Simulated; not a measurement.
# Surface and inner atoms of In: density of states

A free-standing slab of In with (001) faces, 6 atomic layers thick. A PBEsol calculation by the program (a plane-wave cutoff of 420 eV and 12 × 12 × 1 k-points). Curves are smoothed (Gaussian, σ = 0.15 eV).

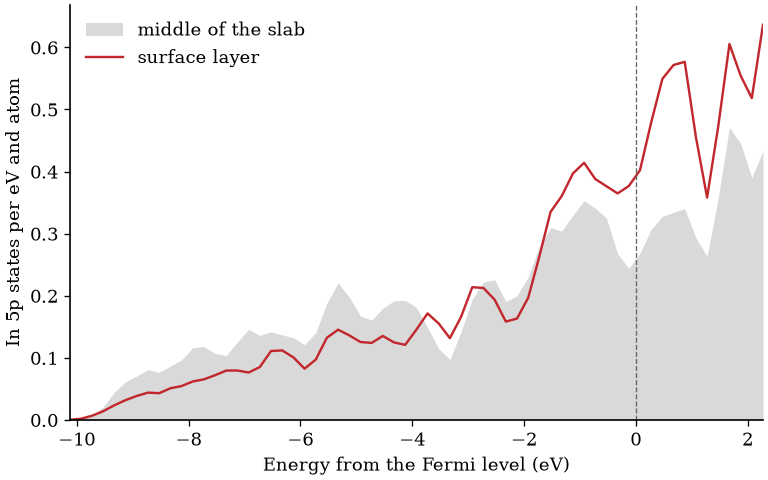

In the range drawn the filled In 5p states of a surface atom lie at −3.03 eV on average, those of an atom in the middle of the slab at −3.67 eV. At the Fermi level the surface atom has 0.39 In 5p states per eV, the inner one 0.26.

Spin–orbit coupling is left out; with In it would split and shift some states. So thin a slab has no true bulk in its middle.

Run time: 12 s on 4 threads of Intel Xeon Platinum 8488C (Sapphire Rapids), shared host (SCF, states at listed k-points, fields at the nuclei and DOS, PBEsol, In, 6 atoms, k-mesh 12×12×1, cutoff 420 eV).
